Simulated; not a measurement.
# MgSe (Fm-3m): from the cell to its phonons, part 3 of 3

Aim: the vibrations of MgSe (Fm-3m), their spectra, and whether the structure is stable.

DFT PBE, scalar-relativistic, plane waves, PAW.

So far, highest frequency on the path or at a solved wavevector (cm⁻¹): step 7 (phonons on a q mesh) 320. The relaxed cell has a = 5.508 Å (conventional setting).

The database entry behind the starting cell differs from later determinations by our own check (0.1 to 0.3 % short, probably kX units), so it need not match the best structure at ambient conditions.

## 8. Finite displacements in a supercell

Finite displacements in a 2×2×2 supercell give force constants from forces alone. They are exact at the wavevectors that the supercell holds, where they check the linear-response result.

File input.yaml:

```yaml
crystal:
  lattice:
    - [0.0, 2.754070968, 2.754070968]
    - [2.754070968, 0.0, 2.754070968]
    - [2.754070968, 2.754070968, 0.0]
  atoms:
    - { symbol: Mg, position: [0.0, 0.0, 0.0] }
    - { symbol: Se, position: [0.5, 0.5, 0.5] }
kpoints:
  mp_grid: { grid: [12, 12, 12] }
hamiltonian:
  xc: pbe
scf:
  occupations: { method: fixed }
output:
  eigenvalues: true
phonons:
  method: fd
  supercell: [2, 2, 2]
  temperatures: { t_max: 1000, t_step: 50 }
  qpath:
    path:
      - [[0.0, 0.0, 0.0], [0.5, 0.0, 0.5], [0.625, 0.25, 0.625]]
      - [[0.375, 0.375, 0.75], [0.0, 0.0, 0.0], [0.5, 0.5, 0.5], [0.5, 0.25, 0.75], [0.5, 0.0, 0.5]]
    npoints: 10
  non_analytic_term:
    high_frequency_dielectric_tensor: [[6.6176, 0.0, 0.0], [0.0, 6.6176, 0.0], [0.0, 0.0, 6.6176]]
    born_effective_charges:
      - { species: Mg, tensor: [[2.4826, 0.0, 0.0], [0.0, 2.4826, 0.0], [0.0, 0.0, 2.4826]] }
      - { species: Se, tensor: [[-2.4826, 0.0, 0.0], [0.0, -2.4826, 0.0], [0.0, 0.0, -2.4826]] }
    source: "zone-centre run at this cell"
```

Started as:

```bash
dft run input.yaml --threads 4 --pin off --max-ram 7168MiB --backend cpu --events-out ev --progress --plain --runs-dir out
```

Numbers of over 12 decimals in the logs are rounded to 6 here.

Output:

```text
[...]
Crystal: 16 atoms, lattice volume = 334.230 Å³
Basis set: ecut = 420 eV, 6423 PW (Γ), exchange–correlation on 108×108×108 points (8 copies of the dense FFT grid, shifted against one another)
Bands: 125, of which v1, the nominal top of the filled ones, is band 104 counted from 1 (103 counted from 0)
Symmetry: 384 space group operations
k-points: 16 of 216
[...]
SCF iter   1: F=—  HF=-59162.910753 eV  |F-HF|=—  |Δ(HF+E_count)|=         —  Δρ=1.36e-8  dr2=4.75e-13  ethr=1.00e-12  ⟨swp⟩=3.0  Hψ=5033  notcnv=0
[...]
SCF iter   2: F=-59162.910753 eV  HF=-59162.910753 eV  |F-HF|=1.46e-11  |Δ(HF+E_count)|=  1.46e-11  Δρ=7.32e-9  dr2=1.59e-13  ethr=1.00e-12  ⟨swp⟩=2.9  Hψ=3968  notcnv=0
SCF 1 converged in 2 iterations: F = -59162.910753 eV  dr2 = 1.59e-13
[...]
Symmetry: 8 space group operations
k-points: 30 of 216 (time reversal used)
[...]
SCF iter   7: F=-59162.910741 eV  HF=-59162.910741 eV  |F-HF|=7.28e-12  |Δ(HF+E_count)|=  1.46e-11  Δρ=3.27e-8  dr2=4.25e-12  ethr=1.00e-12  ⟨swp⟩=4.2  Hψ=15378  notcnv=0
SCF 2 converged in 7 iterations: F = -59162.910741 eV  dr2 = 4.25e-12
[...]
SCF iter   7: F=-59162.910739 eV  HF=-59162.910739 eV  |F-HF|=1.46e-11  |Δ(HF+E_count)|=    0.00e0  Δρ=2.87e-8  dr2=1.99e-12  ethr=1.00e-12  ⟨swp⟩=5.0  Hψ=15967  notcnv=0
SCF 3 converged in 7 iterations: F = -59162.910739 eV  dr2 = 1.99e-12
[...]
SCF converged after 2 iterations
Free energy (F): -59162.910753 eV
[...]
Internal energy: -59162.910753 eV  (E = F + TS)
E sigma→0 (E₀):  -59162.910753 eV
Fermi energy:    7.365736 eV
[...]
--- Band table (eV; the first three rows and the last of 16) ---
  k-point 0: bands = [... 100 lower, 6.8178, 7.3657, 7.3657, 7.3657, 9.1382, 9.1382, 9.1382, 9.7679, ... 17 higher]
  k-point 1: bands = [... 100 lower, 6.8488, 6.8488, 7.3218, 7.3218, 9.4577, 9.4577, 9.4577, 10.3192, ... 17 higher]
  k-point 2: bands = [... 100 lower, 6.9368, 6.9368, 7.2082, 7.2082, 10.1205, 10.1205, 10.1205, 11.0945, ... 17 higher]
  k-point 15: bands = [... 100 lower, 6.5605, 6.5605, 6.8081, 6.8081, 11.6959, 11.6959, 11.7789, 11.7789, ... 17 higher]
--- Phonons: 2 displaced members + reference (amplitude 0.0025 Å, Σ member SCF iterations 14) ---
  symmetry images taken by strict's conditions (phonons.symmetry_images: auto; settled by no image being taken that strict refuses)
  ASR residual: 1.528e-4 → 0.000e0 eV/Å²; symmetrization residual: 2.219e-5 eV/Å²
  largest component of a force at the reference: 1.3e-28 eV/Å
  ASR residual per site (eV/Å²): 1.53e-4 1.29e-4
  Γ frequencies (cm⁻¹): 0.00 0.00 0.00 172.36 172.36 172.36
[...]
```

The job ended after 56 s (4 threads of Arm Neoverse V2, shared host; peak memory 1.8 GiB; 3.7 min of CPU time).

Numbers from this step:

| Item | Value |
| --- | --- |
| atoms in the supercell | 16 |
| sum-rule residual before enforcement | 1.53e-4 eV/Å² |

Interpolated from a 2×2×2 supercell, rough between the solved points, with the LO-TO term (at Γ the limit along the path; where Γ stands inside the path, tables give the limit on arrival). The phonon branches at the labelled points (cm⁻¹):

```csv
point,branch 1,branch 2,branch 3,branch 4,branch 5,branch 6
Γ,0,0,0,172,172,298
X,78,78,116,187,187,206
U,81,112,129,177,214,221
jump to K,81,112,129,177,214,221
Γ,0,0,0,172,172,298
L,94,94,168,178,178,320
W,104,104,123,191,210,210
X,78,78,116,187,187,206
```

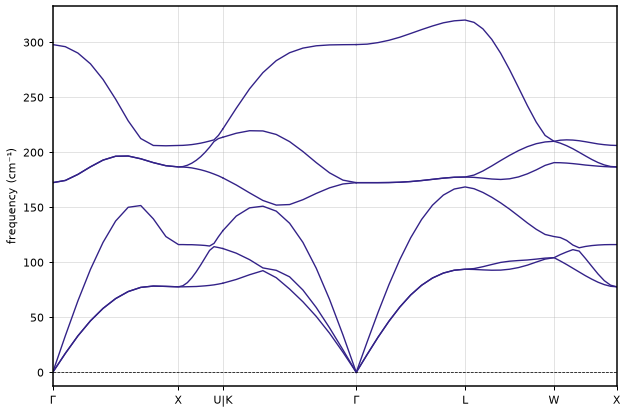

Phonon branches along the path.

The phonon density of states has structure finer than the step of the table below, so its rows give means over 20 cm⁻¹, whole bins alone (the curve runs from 2.5 to 322 cm⁻¹). Peaks (cm⁻¹: height): 92.5: 0.0751, 142.5: 0.0343, 177.5: 0.0482.

Tetrahedra on a 20×20×20 mesh, mean over bins of 5 cm-1. Interpolated from a 2×2×2 supercell, rough between the solved points. Table of phonon density of states by wavenumber; means over each step:

```csv
wavenumber (cm⁻¹),phonon density of states (1/cm⁻¹/cell)
20,5.0e-4
40,0.00244
60,0.00803
80,0.0398
100,0.0472
120,0.0172
140,0.0269
160,0.0224
180,0.0437
200,0.0366
220,0.0143
240,0.00776
260,0.00894
280,0.0111
300,0.0113
```

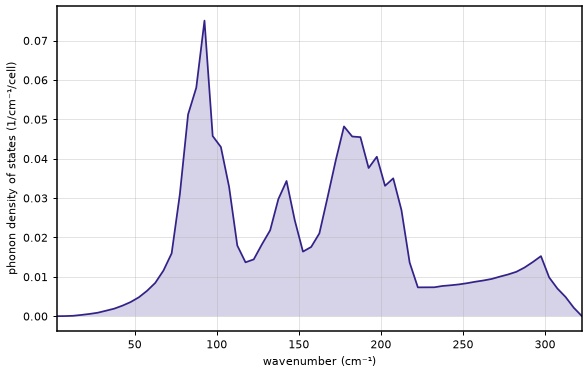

Phonon density of states against wavenumber.

At Γ the two methods differ by at most 0.0 cm⁻¹.

## 9. Outcome

```
space group after relaxation (within 0.01 Å)            : Fm-3m
volume per atom                                         : 20.9 Å³
gap on the k-mesh                                       : 1.77 eV
highest optical mode at the zone centre (no LO-TO term) : 172 cm⁻¹
top of the zone-centre spectrum with the field          : 298 cm⁻¹
lowest optical zone-centre mode                         : 172 cm⁻¹
mean high-frequency dielectric constant                 : 6.62
mean static dielectric constant                         : 19.8
largest Born charge (third of the trace)                : 2.48 e
lowest mode on the q mesh (acoustic modes at Γ apart)   : 69.7 cm⁻¹
highest frequency on the path or at a solved wavevector : 320 cm⁻¹
zero-point energy per atom                              : 29.3 meV
heat capacity at 300 K                                  : 23.7 J/(mol atoms K)
vibrational entropy at 300 K                            : 34.4 J/(mol atoms K)
Debye temperature (second moment)                       : 312 K
imaginary modes on the 4×4×4 q mesh                     : none
```

What this shows: The structure is a minimum as far as tested: no mode is imaginary at the 8 irreducible wavevectors of the 4×4×4 mesh, and the softest away from the acoustic zeros lies at 70 cm⁻¹. Without the field, the optical modes at Γ form one degenerate level at 172 cm⁻¹. The highest mode in this list at Γ, 172.4 cm⁻¹, is mostly motion of Mg (76 % of the kinetic energy). With the macroscopic field of the longitudinal modes the top of the zone-centre spectrum lies at 298 cm⁻¹, against 172 cm⁻¹ without it. Lattice motion raises the mean dielectric constant from 6.618 to 19.76. The strongest infrared line is at 172 cm⁻¹. Finite displacements and linear response differ by 0.0 cm⁻¹ in the highest zone-centre mode. These are harmonic frequencies at zero temperature: anharmonic shifts, linewidths and thermal expansion are left out.

[Logs are printed without paths, hosts, clocks, repeated set-up lines and the standing remarks that a program may print on its own settings, such as how far it seeks lower states.]

[Hosts, paths, dates, database ids (printed as entryN), source tags and the programs' standing remarks are cut or masked in the printed files.]
